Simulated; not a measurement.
# Mg_i (4-fold void) in MgH2 (P4_2/mnm), charge +2, part 2 of 2

Wanted: the geometry of Mg_i (4-fold void) at charge +2 in MgH2 (P4_2/mnm), and the states that it brings. We take a cell of 72 host atoms with 1 Mg put in.

Plane-wave PAW DFT, PBEsol and r2SCAN; relaxation and single points of a defect supercell at fixed charge in a uniform background.

So far: The starting structure; Relaxing the atoms, PBEsol.

## Step 3: Levels and charges at this geometry

Level of this step: plane-wave PAW DFT, PBEsol; single point of a charged defect supercell on the structure relaxed with PBEsol.

The relaxed structure is kept and the sampling changed to a 2×2×2 shifted mesh. This run also reports how far each state near the gap is spread.

The sampling is now a 2×2×2 shifted mesh.

Input file qp2.point/input.yaml:

```yaml
crystal:
  checkpoint: "../qp2.relax.run"
  host: checkpoint
total_charge: 2
basis:
  ecutwfc: 420
  xc_grid: 2
hamiltonian:
  xc: pbesol
kpoints:
  mp_grid: { grid: [2, 2, 2], shift: [0.5, 0.5, 0.5] }
scf:
  occupations: { method: fermi_dirac, width: 0.01 }
  max_iter: 60
output:
  forces: true
  eigenvalues: true
  charged_corrections:
    epsilon: [4.16, 4.16, 4.21]
    static_epsilon: [11.89, 11.89, 8.5]
    defect_position: [0.25, 0.0, 0.75]
  eigenstates: { localisation: true }
  populations: true
checkpoint:
  read: "../qp2.relax.run"
  write: "../qp2.point.run"
  compress: false
  write_wavefunctions: false
  write_every: 100000
```

The run is started by

```
$ dft run input.yaml --threads 4 --pin off --max-ram 7536MiB --backend cpu --events-out ev --progress --plain --runs-dir out
```

Numbers of over 12 decimals in the logs are rounded to 6 here.

Log:

```text
[...]
crystal.checkpoint: the structure is that of <dir>, a `relax` run, at its step 9: its result, under pbesol at a charge of 2 e; 73 atoms read, 0 with a starting moment; crystal.structure_sha256 for this input is
[...]
Crystal: 73 atoms, lattice volume = 723.489 Å³
Basis set: ecut = 420 eV, 14111 PW (Γ), exchange–correlation on 120×120×128 points (8 copies of the dense FFT grid, shifted against one another)
Bands: 221, of which v1, the nominal top of the filled ones, is band 148 counted from 1 (147 counted from 0)
Symmetry: 1 space group operations
[...]
k-points: 4 of 8 (time reversal used)
[...]
iter 1 solved again at ethr=3.63e-8 eV; its pass at ethr=3.10e-3 eV (dr2=1.08e-4 eV) is discarded
[...]
SCF iter   4: F=-48573.959711 eV  HF=-48573.959711 eV  |F-HF|=1.26e-9  |Δ(HF+E_count)|=   1.19e-7  Δρ=1.41e-6  dr2=9.95e-9  ethr=3.38e-11  ⟨swp⟩=10.8  Hψ=4684  notcnv=0
SCF 1 converged in 4 iterations: F = -48573.959711 eV  dr2 = 9.95e-9
[...]
SCF converged after 4 iterations
Free energy (F): -48573.959711 eV
[...]
Internal energy: -48573.959711 eV  (E = F + TS)
E sigma→0 (E₀):  -48573.959711 eV
Fermi energy:    4.055261 eV
[...]
--- Forces (eV/Å), atoms counted from 1 ---
  atom   1  Mg    -0.00180110    -0.00183081    -0.00087888
  atom   2  Mg     0.00175941    -0.00124978    -0.00192141
  [... 2 atoms left out ...]
  atom   5  H     -0.00078058     0.00003064     0.00351366
  [... 4 atoms left out ...]
  atom  10  H      0.00540488     0.00715431     0.00606776
  [... 2 atoms left out ...]
  atom  13  Mg    -0.00142905    -0.00412222     0.00630542
  [... 2 atoms left out ...]
  atom  16  H     -0.00230576     0.00371369    -0.00505165
  atom  17  H      0.00408359     0.00456624     0.00731394
  [... 12 atoms left out ...]
  atom  30  H     -0.00064198    -0.01210729     0.00507279
  atom  31  Mg    -0.00116790     0.00257365     0.00452815
  [... 1 atom left out ...]
  atom  33  H     -0.00312842    -0.00223944    -0.00329924
  [... 2 atoms left out ...]
  atom  36  H     -0.00142559     0.00331237    -0.00190658
  [... 36 atoms left out ...]
  atom  73  Mg    -0.00090479    -0.00021949    -0.00001936
  max |Σ_I F_I| component: 5.03e-7 eV/Å
[...]
F Makov-Payne    = n/a  (the rows are of the electrons' constant alone; dft place-levels tells what screens the charge)
[...]
--- Band table (eV) ---
[...]
[... further k-points left out ...]
--- Löwdin populations: 73 sites ---
  site symbol       q [e]
     0     Mg      8.5512
     1     Mg      8.5538
  [... 2 atoms left out ...]
     4      H      1.6647
  [... 4 atoms left out ...]
     9      H      1.6545
  [... 2 atoms left out ...]
    12     Mg      8.5728
  [... 2 atoms left out ...]
    15      H      1.6541
    16      H      1.6397
  [... 12 atoms left out ...]
    29      H      1.6546
    30     Mg      8.5727
  [... 1 atom left out ...]
    32      H      1.6397
  [... 2 atoms left out ...]
    35      H      1.6541
  [... 36 atoms left out ...]
    72     Mg      8.6521
  spilling = 0.007113 (of n_electrons = 296.000000)
```

It took 15 s on 4 threads of Intel Xeon 6975P-C (Granite Rapids), shared host; peak memory 2.9 GiB.

Under PBEsol at a 2×2×2 shifted mesh the largest force component on this structure is 0.01 eV/Å.

States next to the filling edge at the first k-point, on the run's own zero (eigenstates.tsv). The participation number counts the atoms that a state is spread over, of 73; bands count from 0.

```csv
spin,band,energy (eV),occupation,participation,largest share on,share
both,142,1.820,2.00,39.7,H12,0.06
both,143,1.839,2.00,32.1,H18,0.06
both,144,1.949,2.00,39.6,H65,0.05
both,145,1.975,2.00,30.0,H40,0.07
both,146,2.041,2.00,26.7,H4,0.08
both,147,2.235,2.00,42.8,H58,0.04
both,148,5.871,0.00,67.8,Mg13,0.02
both,149,6.455,0.00,41.1,H10,0.05
both,150,6.534,0.00,51.3,H10,0.03
both,151,6.584,0.00,63.3,H17,0.03
both,152,6.734,0.00,58.5,H53,0.03
```

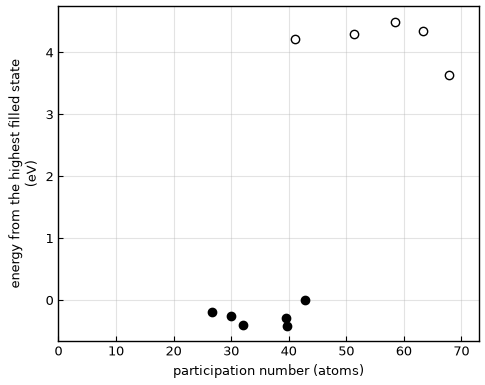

States next to the filling edge at the first k-point: energy against spread. Filled marks are occupied, open marks empty.

Under PBEsol at the first k-point of a 2×2×2 shifted mesh, the highest filled state is spread over 43 of 73 atoms, and the lowest empty one, 3.64 eV above it, is spread over 68 of 73 atoms.

Löwdin populations of the atoms near the centre, and their excess over far atoms of the same element, which can also hold differences between inequivalent host sites (the log counts sites from 0):

```csv
atom,distance from the centre (Å),electrons,excess
Mg73,0.74,8.652,0.100
H36,1.59,1.654,-0.012
H16,1.60,1.654,-0.012
H17,1.99,1.640,-0.027
H33,1.99,1.640,-0.027
H30,2.51,1.655,-0.012
H10,2.52,1.655,-0.012
Mg31,2.61,8.573,0.021
```

## Step 4: Single point, r2SCAN

r2SCAN on the same structure is run to see how far the result rests on the functional, though not on the errors that semilocal functionals share; the sampling changes too, to one point at (¼, ¼, ¼), so differences hold both changes.

The sampling is now one point at (¼, ¼, ¼).

Input file qp2.r2scan/input.yaml:

```yaml
crystal:
  checkpoint: "../qp2.relax.run"
  host: checkpoint
total_charge: 2
basis:
  ecutwfc: 500
  xc_grid: 2
hamiltonian:
  xc: r2scan
kpoints:
  mp_grid: { grid: [1, 1, 1], shift: [0.25, 0.25, 0.25] }
scf:
  occupations: { method: fermi_dirac, width: 0.01 }
  max_iter: 60
output:
  forces: true
  eigenvalues: true
  charged_corrections:
    epsilon: [4.16, 4.16, 4.21]
    static_epsilon: [11.89, 11.89, 8.5]
    defect_position: [0.25, 0.0, 0.75]
checkpoint:
  write: "../qp2.r2scan.run"
  compress: false
  write_wavefunctions: false
  write_every: 100000
```

Log:

```text
[...]
Crystal: 73 atoms, lattice volume = 723.489 Å³
Basis set: ecut = 500 eV, 18381 PW (Γ), exchange–correlation on 144×144×144 points (8 copies of the dense FFT grid, shifted against one another)
Bands: 221, of which v1, the nominal top of the filled ones, is band 148 counted from 1 (147 counted from 0)
Symmetry: 1 space group operations
[...]
k-points: 1
[...]
SCF iter   1: F=—  HF=-48953.201672 eV  |F-HF|=—  |Δ(HF+E_count)|=         —  Δρ=2.13e-2  dr2=1.68e0  dr2_τ=9.49e-2  ethr=1.77e-3  ⟨swp⟩=6.0  Hψ=909  notcnv=0  defer=37
[...]
SCF iter   3: F=—  HF=-48953.010116 eV  |F-HF|=—  |Δ(HF+E_count)|=   2.71e-2  Δρ=1.60e-3  dr2=1.85e-2  dr2_τ=4.70e-4  ethr=1.28e-4  ⟨swp⟩=3.0  Hψ=288  notcnv=0  defer=17
[...]
E sigma→0 (E₀):  -48953.018231 eV
Fermi energy:    4.135803 eV
[...]
--- Forces (eV/Å), atoms counted from 1 ---
  atom   1  Mg     0.02270135     0.00921831    -0.00043601
  atom   2  Mg    -0.03341508     0.02092766     0.02827044
  [... 2 atoms left out ...]
  atom   5  H      0.00182123     0.02186665     0.01475199
  [... 4 atoms left out ...]
  atom  10  H     -0.02958431    -0.02787959     0.02211296
  [... 2 atoms left out ...]
  atom  13  Mg    -0.02705430     0.01101978     0.02757871
  [... 2 atoms left out ...]
  atom  16  H     -0.03763317    -0.03521744    -0.02080114
  atom  17  H      0.10470206    -0.09353252     0.00424140
  [... 12 atoms left out ...]
  atom  30  H      0.03335627     0.02482951     0.02119011
  atom  31  Mg     0.02501312    -0.01177856     0.02645644
  [... 1 atom left out ...]
  atom  33  H     -0.10354925     0.09602077     0.00047807
  [... 2 atoms left out ...]
  atom  36  H      0.03538323     0.04069028    -0.01698313
  [... 36 atoms left out ...]
  atom  73  Mg    -0.00129325    -0.00034782    -0.00182372
  max |Σ_I F_I| component: 2.04e-3 eV/Å
[...]
--- Band table (eV) ---
[...]
[key lines of the parts left out:]
SCF converged after 7 iterations
Free energy (F): -48953.018231 eV
```

Run time: 6.2 s. Hardware: 4 threads; peak memory 1.5 GiB.

Under r2SCAN at one point at (¼, ¼, ¼) the largest force component on this structure is 0.10 eV/Å, so it isn't at rest in these settings. Filled and empty levels lie 4.47 eV apart, against 3.64 eV under PBEsol at the same k-points.

From the caveats of place-levels on the PBEsol run of this state at a 2×2×2 shifted mesh, each cut to its opening words:

- charge +2: how wide its charge is, is not read beside other atoms or cores, and a band state would take no correction
- charge +2: its displacements don't fall off away from the defect: farther atoms stand 0.075 Å off the host's places

## Step 5: Results

| Quantity | Value |
| --- | --- |
| charge | +2 |
| total moment | none, the run has no spin polarisation |
| energy gained in the first finished relaxation of this state as set up | 4.23 eV, from the start as set up |
| largest displacement from the places given at the start (PBEsol) | 0.74 Å |
| neighbours of Mg73 (PBEsol) | H 1.85, H 1.85, H 1.97, H 1.97, H 1.97, H 1.97 Å |
| highest filled state at the first k-point | spread over 43 of 73 atoms |
| lowest empty state at the first k-point | 3.64 eV above it, spread over 68 of 73 atoms |

In words: At charge +2 the cell relaxes by 4.23 eV from its start (a figure that depends in part on that start) in its first finished relaxation; after the last one (PBEsol) atoms stand up to 0.74 Å from the places given at the start; at the first k-point the highest filled state is spread over 43 of 73 atoms and the lowest empty one lies 3.64 eV above it. place-levels (PBEsol) holds charge +2 at 0 μB, and puts (+2/+1) at 3.04 eV above the valence top, with a gap of 3.47 eV. The energy fell by 4.234 eV from the randomly displaced start; against the sites as typed, Mg73 ends farthest off, by 0.74 Å, once the mean shift is taken out. Mg73 ends 0.74 Å from where it was put, so the defect's name tells the start alone. Against a neutral run at the same places, place-levels reads the difference in charge as wide (3.42 Å where it is widest against the cell, wide from 1.56 Å); the carrier so read can be that of either run. Limits: the images are only 9.0 Å apart; PBEsol makes the gap too small and tends to spread out bound carriers.

[Logs are printed without paths, hosts, clocks, repeated set-up lines and the standing remarks that a program may print on its own settings, such as how far it seeks lower states.]

[Hosts, paths, dates, database ids (printed as entryN), source tags and the programs' standing remarks are cut or masked in the printed files.]

[A defect's name tells the site on which it was built; relaxed atoms can leave that site.]

[For some hosts the program warned that the k-mesh of the response run may be too coarse for force constants and the static dielectric constant; such warnings are not shown here.]
